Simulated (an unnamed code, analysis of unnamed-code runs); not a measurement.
# Local vibrational mode of the Li vacancy with H in LiTaO3 (PBE)

Subject: Li vacancy with H in LiTaO3. Wanted: its local vibrational mode, in one set-up (PBE, 80-site cell, PBE lattice, 420 eV, k: the single point 1/4 1/4 1/4). The model is a cell of 80 host atoms with 1 Li taken out and 1 H put in. The frequencies come from force constants among the defect atom and its neighbours, with the masses of the isotopes named. A local or semilocal functional is the cheapest first rung.

What was measured. O-H stretch, 1H: 3475 cm⁻¹, by FT-IR absorption (“Optical Properties of Mg, Fe, Co-Doped Near-Stoichiometric LiTaO3 Single Crystals”, 2012, pmc:5448910). The calculation is set beside it at the end.

Program: the unnamed code. Level of theory: plane-wave PAW DFT, PBE; relaxation of all atoms of a defect supercell. Results are calculated unless marked as measured.

### 1. Starting point

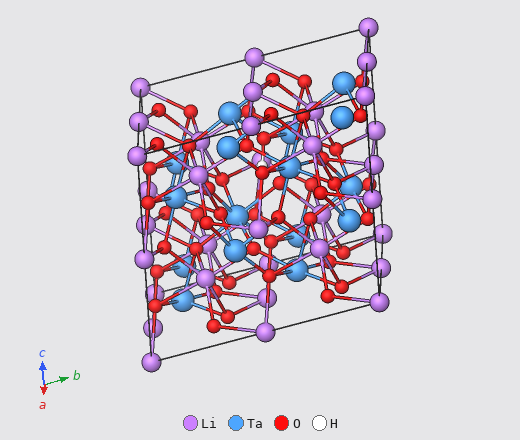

The cell as given, slightly off an axis (lithium purple, tantalum blue, oxygen red, hydrogen white). Bonds to atoms that aren't drawn are left out. Some periodic images of atoms are drawn too.

The cell holds 80 atoms: 15 Li, 16 Ta, 48 O and 1 H. Cell: a = 11.049 Å, b = 11.049 Å, c = 11.049 Å, α = 56.1°, β = 56.1°, γ = 56.1°. It derives from LiTaO3 (space group R3c). Nearest the centre at fractional (0.610, 0.610, 0.610): H80 at 1.06 Å, O65 at 2.06 Å, O56 at 2.06 Å, O37 at 2.06 Å, O68 at 2.32 Å, O39 at 2.32 Å, O60 at 2.32 Å, Ta3 at 3.06 Å.

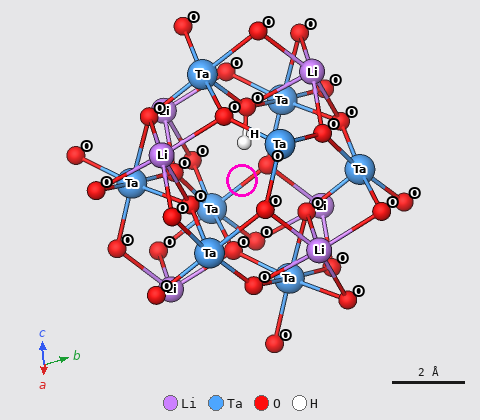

The atoms within 5 Å of the centre. A ring marks the centre wherever it is empty.

The host's primitive cell comes from a first run (plane-wave PAW DFT, PBE; relaxation of the host's cell and atoms): vectors of 5.525, 5.525 and 5.525 Å. That is 10.83 Å³ an atom, 2.5 % over the diffraction cell's volume. The supercell is built on it.

### 2. Relaxation, charge 0

Every later number rests on the structure around the defect, so the atoms are relaxed at the host's lattice first.

Contents of relax/input.yaml:

```yaml
relax:
  f_tol: 0.01
  max_steps: 80
  random_displacement: { amplitude: 0.02, seed: 990 }
crystal:
  lattice:
    - [5.1915499, 2.9973427, 9.28150886]
    - [-5.1915499, 2.9973427, 9.28150886]
    - [0.0, -5.99468549, 9.28150882]
  atoms:
    - { symbol: Li, position: [0.358739674, 0.358739674, 0.358739674] }
    - { symbol: Li, position: [0.108739674, 0.108739674, 0.108739674] }
    - { symbol: Ta, position: [0.499806677, 0.499806677, 0.499806677] }
    - { symbol: Ta, position: [0.249806677, 0.249806677, 0.249806677] }
    - { symbol: O, position: [0.136613302, 0.31876062, 0.440529727] }
    - { symbol: O, position: [0.31876062, 0.440529727, 0.136613302] }
    - { symbol: O, position: [0.440529727, 0.136613302, 0.31876062] }
    - { symbol: O, position: [0.190529727, 0.06876062, 0.386613302] }
    - { symbol: O, position: [0.386613302, 0.190529727, 0.06876062] }
    - { symbol: O, position: [0.06876062, 0.386613302, 0.190529727] }
    - { symbol: Li, position: [0.358739674, 0.358739674, 0.858739674] }
    - { symbol: Li, position: [0.108739674, 0.108739674, 0.608739674] }
    - { symbol: Ta, position: [0.499806677, 0.499806677, 0.999806677] }
    - { symbol: Ta, position: [0.249806677, 0.249806677, 0.749806677] }
    - { symbol: O, position: [0.136613302, 0.31876062, 0.940529727] }
    - { symbol: O, position: [0.31876062, 0.440529727, 0.636613302] }
    - { symbol: O, position: [0.440529727, 0.136613302, 0.81876062] }
    - { symbol: O, position: [0.190529727, 0.06876062, 0.886613302] }
    - { symbol: O, position: [0.386613302, 0.190529727, 0.56876062] }
    - { symbol: O, position: [0.06876062, 0.386613302, 0.690529727] }
    - { symbol: Li, position: [0.358739674, 0.858739674, 0.358739674] }
    - { symbol: Li, position: [0.108739674, 0.608739674, 0.108739674] }
    - { symbol: Ta, position: [0.499806677, 0.999806677, 0.499806677] }
    - { symbol: Ta, position: [0.249806677, 0.749806677, 0.249806677] }
    - { symbol: O, position: [0.136613302, 0.81876062, 0.440529727] }
    - { symbol: O, position: [0.31876062, 0.940529727, 0.136613302] }
    - { symbol: O, position: [0.440529727, 0.636613302, 0.31876062] }
    - { symbol: O, position: [0.190529727, 0.56876062, 0.386613302] }
    - { symbol: O, position: [0.386613302, 0.690529727, 0.06876062] }
    - { symbol: O, position: [0.06876062, 0.886613302, 0.190529727] }
    - { symbol: Li, position: [0.358739674, 0.858739674, 0.858739674] }
    - { symbol: Li, position: [0.108739674, 0.608739674, 0.608739674] }
    - { symbol: Ta, position: [0.499806677, 0.999806677, 0.999806677] }
    - { symbol: Ta, position: [0.249806677, 0.749806677, 0.749806677] }
    - { symbol: O, position: [0.136613302, 0.81876062, 0.940529727] }
    - { symbol: O, position: [0.31876062, 0.940529727, 0.636613302] }
    - { symbol: O, position: [0.440529727, 0.636613302, 0.81876062] }
    - { symbol: O, position: [0.190529727, 0.56876062, 0.886613302] }
    - { symbol: O, position: [0.386613302, 0.690529727, 0.56876062] }
    - { symbol: O, position: [0.06876062, 0.886613302, 0.690529727] }
    - { symbol: Li, position: [0.858739674, 0.358739674, 0.358739674] }
    - { symbol: Li, position: [0.608739674, 0.108739674, 0.108739674] }
    - { symbol: Ta, position: [0.999806677, 0.499806677, 0.499806677] }
    - { symbol: Ta, position: [0.749806677, 0.249806677, 0.249806677] }
    - { symbol: O, position: [0.636613302, 0.31876062, 0.440529727] }
    - { symbol: O, position: [0.81876062, 0.440529727, 0.136613302] }
    - { symbol: O, position: [0.940529727, 0.136613302, 0.31876062] }
    - { symbol: O, position: [0.690529727, 0.06876062, 0.386613302] }
    - { symbol: O, position: [0.886613302, 0.190529727, 0.06876062] }
    - { symbol: O, position: [0.56876062, 0.386613302, 0.190529727] }
    - { symbol: Li, position: [0.858739674, 0.358739674, 0.858739674] }
    - { symbol: Li, position: [0.608739674, 0.108739674, 0.608739674] }
    - { symbol: Ta, position: [0.999806677, 0.499806677, 0.999806677] }
    - { symbol: Ta, position: [0.749806677, 0.249806677, 0.749806677] }
    - { symbol: O, position: [0.636613302, 0.31876062, 0.940529727] }
    - { symbol: O, position: [0.81876062, 0.440529727, 0.636613302] }
    - { symbol: O, position: [0.940529727, 0.136613302, 0.81876062] }
    - { symbol: O, position: [0.690529727, 0.06876062, 0.886613302] }
    - { symbol: O, position: [0.886613302, 0.190529727, 0.56876062] }
    - { symbol: O, position: [0.56876062, 0.386613302, 0.690529727] }
    - { symbol: Li, position: [0.858739674, 0.858739674, 0.358739674] }
    - { symbol: Li, position: [0.608739674, 0.608739674, 0.108739674] }
    - { symbol: Ta, position: [0.999806677, 0.999806677, 0.499806677] }
    - { symbol: Ta, position: [0.749806677, 0.749806677, 0.249806677] }
    - { symbol: O, position: [0.636613302, 0.81876062, 0.440529727] }
    - { symbol: O, position: [0.81876062, 0.940529727, 0.136613302] }
    - { symbol: O, position: [0.940529727, 0.636613302, 0.31876062] }
    - { symbol: O, position: [0.690529727, 0.56876062, 0.386613302] }
    - { symbol: O, position: [0.886613302, 0.690529727, 0.06876062] }
    - { symbol: O, position: [0.56876062, 0.886613302, 0.190529727] }
    - { symbol: Li, position: [0.858739674, 0.858739674, 0.858739674] }
    - { symbol: Ta, position: [0.999806677, 0.999806677, 0.999806677] }
    - { symbol: Ta, position: [0.749806677, 0.749806677, 0.749806677] }
    - { symbol: O, position: [0.636613302, 0.81876062, 0.940529727] }
    - { symbol: O, position: [0.81876062, 0.940529727, 0.636613302] }
    - { symbol: O, position: [0.940529727, 0.636613302, 0.81876062] }
    - { symbol: O, position: [0.690529727, 0.56876062, 0.886613302] }
    - { symbol: O, position: [0.886613302, 0.690529727, 0.56876062] }
    - { symbol: O, position: [0.56876062, 0.886613302, 0.690529727] }
    - { symbol: H, position: [0.522444, 0.6236, 0.717003] }
basis:
  ecutwfc: 420
  xc_grid: 2
hamiltonian:
  xc: pbe
kpoints:
  mp_grid: { grid: [1, 1, 1], shift: [0.25, 0.25, 0.25] }
scf:
  occupations: { method: fermi_dirac, width: 0.01 }
  max_iter: 120
output:
  forces: true
checkpoint:
  write: "../relax.run"
  compress: false
  write_wavefunctions: true
  write_every: 100000
```

On the command line:

```sh
> dft run input.yaml --threads 2 --pin off --max-ram 3768MiB --backend cpu --events-out ev --progress --plain --runs-dir out
```

Numbers of over 12 decimals in the logs are rounded to 6 here.

Output:

```text
[... repeated set-up lines and file paths are left out, and long positions are rounded to six places ...]
Engine: dft, aarch64-unknown-linux-gnu
Pseudopotentials: kind: paw
Pseudopotential: Li, paw, valence charge 3, recommended cutoff 420 eV (normal), Li.paw
Pseudopotential: Ta, paw, valence charge 13, recommended cutoff 420 eV (normal), Ta.paw
Pseudopotential: O, paw, valence charge 6, recommended cutoff 420 eV (normal), O.paw
Pseudopotential: H, paw, valence charge 1, recommended cutoff 420 eV (normal), H.paw
Functional definition: PBE
  parameter kappa = 0.804
  parameter beta = 0.066725
  exchange = pbe_x(kappa = kappa, mu = beta*pi^2/3)
  correlation = pbe_c(beta = beta)
Crystal: 80 atoms, lattice volume = 866.569 Å³
Basis set: ecut = 420 eV, 16993 PW (Γ), exchange–correlation on 150×150×150 points (8 copies of the dense FFT grid, shifted against one another)
Bands: 351, of which v1, the nominal top of the filled ones, is band 271 counted from 1 (270 counted from 0)
Symmetry: 1 space group operations
k-points: 1
Non-local potential: Li, projectors of the file, l = 0: 3, l = 1: 2, l = 2: 1
Non-local potential: Ta, projectors of the file, l = 0: 3, l = 1: 2, l = 2: 2, l = 3: 1
Non-local potential: O, projectors of the file, l = 0: 2, l = 1: 2, l = 2: 1
Non-local potential: H, projectors of the file, l = 0: 2, l = 1: 1
PAW form: soft (Blöchl's): semilocal exchange-correlation on the pseudo side does not see the compensation charge
PAW one-centre angular grid: Li, 110 points (default); XC on 64 Gauss nodes
PAW one-centre angular grid: Ta, 590 points (default); XC on 64 Gauss nodes
PAW one-centre angular grid: O, 110 points (default); XC on 64 Gauss nodes
PAW one-centre angular grid: H, 110 points (default); XC on 64 Gauss nodes
Initial density: superposition of atomic densities (neutral atoms: chi_scale 0, normalization atom), corrected by the library's trained network
Initial wavefunctions: pseudopotential atomic-orbital guess
Functional: x = pbe(κ = 0.804, μ = 0.219515), c = pbe(β = 0.066725)
SCF iter   1: F=—  HF=-189333.994385 eV  |F-HF|=—  |Δ(HF+E_count)|=         —  Δρ=1.81e-3  dr2=1.96e-2  ethr=1.77e-3  ⟨swp⟩=6.0  Hψ=1324  notcnv=0  defer=61
preconditioner: auto → Resta (q_TF=auto, 2.523 Å⁻¹)  ε∞=5.0  [insulator: Δε(μ)=3.621 eV  Ē_g=12.341 eV  σ=0.010 eV  W_gap=1.00  n_scr=234 (ndim 8)  ℏωp=24.7 eV  f_vac=0.022  D(μ)=0.00/eV (n_scr^D=0)  ε∞_Penn≈5.0]
SCF iter   2: F=—  HF=-189333.998656 eV  |F-HF|=—  |Δ(HF+E_count)|=   4.27e-3  Δρ=9.55e-4  dr2=4.26e-3  ethr=3.61e-6  ⟨swp⟩=3.0  Hψ=681  notcnv=0  defer=75
SCF iter   3: F=—  HF=-189334.003708 eV  |F-HF|=—  |Δ(HF+E_count)|=   5.05e-3  Δρ=4.15e-4  dr2=1.39e-3  ethr=7.86e-7  ⟨swp⟩=2.0  Hψ=472  notcnv=0  defer=75
SCF iter   4: F=—  HF=-189334.004206 eV  |F-HF|=—  |Δ(HF+E_count)|=   4.99e-4  Δρ=1.12e-4  dr2=1.07e-4  ethr=2.56e-7  ⟨swp⟩=2.0  Hψ=468  notcnv=0  defer=75
SCF iter   5: F=—  HF=-189334.004254 eV  |F-HF|=—  |Δ(HF+E_count)|=   4.74e-5  Δρ=5.52e-5  dr2=2.51e-5  ethr=1.98e-8  ⟨swp⟩=3.0  Hψ=469  notcnv=0  defer=75
SCF iter   6: F=—  HF=-189334.004259 eV  |F-HF|=—  |Δ(HF+E_count)|=   4.87e-6  Δρ=2.00e-5  dr2=3.33e-6  ethr=4.63e-9  ⟨swp⟩=3.0  Hψ=470  notcnv=0  defer=75
SCF iter   7: F=-189334.004261 eV  HF=-189334.004261 eV  |F-HF|=2.31e-7  |Δ(HF+E_count)|=   2.53e-6  Δρ=1.10e-5  dr2=9.69e-7  ethr=4.61e-10  ⟨swp⟩=4.0  Hψ=1037  notcnv=0
SCF 1 converged in 7 iterations: F = -189334.004261 eV  dr2 = 9.69e-7
  greatest PAW one-centre occupation: 1.000 electrons in one spin orbital (limit 2), on the Li atom at site 1 (counted from 0), in its partial waves of l = 0
relax step   1: F+E_penalty+E_count = -189334.00426080 eV  Δ(F+E_penalty+E_count) = +0.000e0 eV  max|allowed force component| = 2.492e0 eV/Å  Δτ_max = 0.0000 Å  (7 SCF iters, dr2 threshold 2.50e-6 eV, accepted)
[... the SCF cycles and remarks between the steps are left out from here to the last step ...]
relax step   2: F+E_penalty+E_count = -189334.73213771 eV  Δ(F+E_penalty+E_count) = -7.279e-1 eV  max|allowed force component| = 9.327e-1 eV/Å  Δτ_max = 0.1942 Å  (6 SCF iters, dr2 threshold 1.00e-4 eV, accepted)
relax step   3: F+E_penalty+E_count = -189334.82977216 eV  Δ(F+E_penalty+E_count) = -9.763e-2 eV  max|allowed force component| = 6.066e-1 eV/Å  Δτ_max = 0.0939 Å  (5 SCF iters, dr2 threshold 5.44e-5 eV, accepted)
relax step   4: F+E_penalty+E_count = -189334.88362770 eV  Δ(F+E_penalty+E_count) = -5.386e-2 eV  max|allowed force component| = 3.035e-1 eV/Å  Δτ_max = 0.0362 Å  (5 SCF iters, dr2 threshold 5.15e-5 eV, accepted)
relax step   5: F+E_penalty+E_count = -189334.90709601 eV  Δ(F+E_penalty+E_count) = -2.347e-2 eV  max|allowed force component| = 1.186e-1 eV/Å  Δτ_max = 0.0433 Å  (6 SCF iters, dr2 threshold 2.30e-5 eV, accepted)
relax step   6: F+E_penalty+E_count = -189334.90261961 eV  Δ(F+E_penalty+E_count) = +4.476e-3 eV  max|allowed force component| = 1.174e-1 eV/Å  Δτ_max = 0.1389 Å  (7 SCF iters, dr2 threshold 2.15e-6 eV, rejected (line search))
relax step   7: F+E_penalty+E_count = -189334.91658100 eV  Δ(F+E_penalty+E_count) = -9.485e-3 eV  max|allowed force component| = 6.204e-2 eV/Å  Δτ_max = 0.0279 Å  (9 SCF iters, accepted)
relax step   8: F+E_penalty+E_count = -189334.91720254 eV  Δ(F+E_penalty+E_count) = -6.215e-4 eV  max|allowed force component| = 3.925e-2 eV/Å  Δτ_max = 0.0140 Å  (7 SCF iters, dr2 threshold 5.88e-7 eV, accepted)
relax step   9: F+E_penalty+E_count = -189334.91750853 eV  Δ(F+E_penalty+E_count) = -3.060e-4 eV  max|allowed force component| = 1.513e-2 eV/Å  Δτ_max = 0.0088 Å  (7 SCF iters, dr2 threshold 4.22e-7 eV, accepted)
SCF iter   1: F=—  HF=-189334.917563 eV  |F-HF|=—  |Δ(HF+E_count)|=         —  Δρ=3.00e-4  dr2=6.76e-4  ethr=1.35e-6  ⟨swp⟩=4.0  Hψ=768  notcnv=0  defer=75
SCF iter   2: F=—  HF=-189334.917510 eV  |F-HF|=—  |Δ(HF+E_count)|=   5.25e-5  Δρ=1.62e-4  dr2=1.67e-4  ethr=1.25e-7  ⟨swp⟩=1.0  Hψ=404  notcnv=0  defer=75
SCF iter   3: F=—  HF=-189334.917485 eV  |F-HF|=—  |Δ(HF+E_count)|=   2.56e-5  Δρ=7.90e-5  dr2=6.37e-5  ethr=3.08e-8  ⟨swp⟩=2.0  Hψ=515  notcnv=0  defer=75
SCF iter   4: F=—  HF=-189334.917632 eV  |F-HF|=—  |Δ(HF+E_count)|=   1.47e-4  Δρ=1.71e-5  dr2=3.32e-6  ethr=1.18e-8  ⟨swp⟩=2.0  Hψ=420  notcnv=0  defer=75
SCF iter   5: F=—  HF=-189334.917632 eV  |F-HF|=—  |Δ(HF+E_count)|=   2.94e-7  Δρ=6.47e-6  dr2=3.36e-7  ethr=6.12e-10  ⟨swp⟩=2.0  Hψ=528  notcnv=0  defer=75
SCF iter   6: F=—  HF=-189334.917632 eV  |F-HF|=—  |Δ(HF+E_count)|=   1.29e-7  Δρ=5.03e-6  dr2=1.94e-7  ethr=1.85e-11  ⟨swp⟩=4.0  Hψ=1040  notcnv=0
SCF iter   7: F=-189334.917632 eV  HF=-189334.917632 eV  |F-HF|=6.93e-9  |Δ(HF+E_count)|=   1.71e-8  Δρ=9.81e-7  dr2=7.99e-9  ethr=1.85e-11  ⟨swp⟩=2.0  Hψ=1015  notcnv=0
SCF 10 converged in 7 iterations: F = -189334.917632 eV  dr2 = 7.99e-9
relax step  10: F+E_penalty+E_count = -189334.91763219 eV  Δ(F+E_penalty+E_count) = -1.237e-4 eV  max|allowed force component| = 9.235e-3 eV/Å  Δτ_max = 0.0084 Å  (7 SCF iters, accepted)
NSCF: frozen V_eff on 1 k-points
the band table was solved once a step of the walk had ended and its energy, with any forces and stress, was formed, with the checks that follow a solve (1414 applications of the Hamiltonian). They found nothing against the state; [...]
SCF converged after 7 iterations
Free energy (F): -189334.917632 eV
Harris-Foulkes:  -189334.917632 eV  (|F-HF|=6.93e-9)
Internal energy: -189334.917632 eV  (E = F + TS)
E sigma→0 (E₀):  -189334.917632 eV
Fermi energy:    9.279269 eV
--- Per-component energies (eV) ---
  E_band       = -4861.905175
  E_kinetic    = 14567.260063
  E_local      = -32570.703577  (includes V_loc(G=0)·N_el)
  E_nonlocal   = 2032.742997
  E_hartree    = 11411.996514
  E_xc         = -7202.950465
  E_vxc        = -7995.790167  (∫ρ·V_xc dr)
  E_paw        = -142255.577752  (= ΣΔE_a)
  E_vpaw       = -3719.527853  (= ΣTr[D̂ρ^β])
  E_aug_tail   = 0.119753  (compensation charges beyond the density's cutoff)
  E_ewald      = -35317.805164
  E_smearing   = -0.000000  (= −TS)
  E_closure    = 0.000000  (closes the sum)
  Σ components = -189334.917632   (vs F -189334.917632, Δ=0.00e0)
--- Forces (eV/Å), atoms counted from 1 ---
  atom   1  Li     0.00078076     0.00253696    -0.00161614
  atom   2  Li    -0.00055578    -0.00064702     0.00189311
  [... 10 atoms left out ...]
  atom  13  Ta     0.00312901     0.00217048    -0.00543347
  [... 20 atoms left out ...]
  atom  34  Ta     0.00464151    -0.00328068     0.00483177
  [... 1 atom left out ...]
  atom  36  O      0.00271949     0.00050577    -0.00105623
  atom  37  O      0.00352650     0.00681950    -0.00306476
  [... 1 atom left out ...]
  atom  39  O      0.00002109    -0.00154363     0.00476168
  [... 16 atoms left out ...]
  atom  56  O     -0.00006894     0.00588525     0.00415277
  [... 3 atoms left out ...]
  atom  60  O     -0.00480445     0.00114210    -0.00562301
  [... 4 atoms left out ...]
  atom  65  O     -0.00473504    -0.00010947     0.00198503
  [... 2 atoms left out ...]
  atom  68  O      0.00050378    -0.00130248    -0.00031023
  [... 11 atoms left out ...]
  atom  80  H     -0.00923521    -0.00163121    -0.00451545
  max |Σ_I F_I| component: 9.97e-6 eV/Å
--- Band table (eV) ---
  k-point 0: bands = ["-59.8336", "-59.7874", "-59.7634", "-59.7216", [... 343 left out ...] "17.4812", "17.4990", "17.5467", "17.5835"]
--- Relaxed structure (10 steps of the walk, 9 accepted, 0 SCFs on fresh bases) ---
  F+E_penalty+E_count = -189334.91763219 eV   max|allowed force component| = 9.235e-3 eV/Å
  atoms:
    - { symbol: Li, position: [0.351900, 0.355031, 0.370204] }
    - { symbol: Li, position: [0.113451, 0.106394, 0.104123] }
    [... 10 atoms left out ...]
    - { symbol: Ta, position: [0.503153, 0.487987, 1.017423] }
    [... 20 atoms left out ...]
    - { symbol: Ta, position: [0.244961, 0.753550, 0.744854] }
    [... 1 atom left out ...]
    - { symbol: O, position: [0.318394, 0.940090, 0.634039] }
    - { symbol: O, position: [0.449684, 0.636425, 0.811626] }
    [... 1 atom left out ...]
    - { symbol: O, position: [0.379474, 0.692976, 0.567365] }
    [... 16 atoms left out ...]
    - { symbol: O, position: [0.824374, 0.432286, 0.641644] }
    [... 3 atoms left out ...]
    - { symbol: O, position: [0.565408, 0.382417, 0.692604] }
    [... 4 atoms left out ...]
    - { symbol: O, position: [0.639231, 0.826368, 0.432250] }
    [... 2 atoms left out ...]
    - { symbol: O, position: [0.691531, 0.565611, 0.381739] }
    [... 11 atoms left out ...]
    - { symbol: H, position: [0.544435, 0.627001, 0.718884] }
```

The job ended after 4.6 min (2 threads of Arm Neoverse V2, shared host; peak memory 2 GiB).

(Part 1 of 2 ends here.)

[Logs are printed without paths, hosts, clocks, repeated set-up lines and the standing remarks that a program may print on its own settings, such as how far it seeks lower states.]

[Hosts, paths, dates, database ids (printed as entryN), source tags and the programs' standing remarks are cut or masked in the printed files.]

[For some hosts the program warned that the k-mesh of the response run may be too coarse for force constants and the static dielectric constant; such warnings are not shown here.]
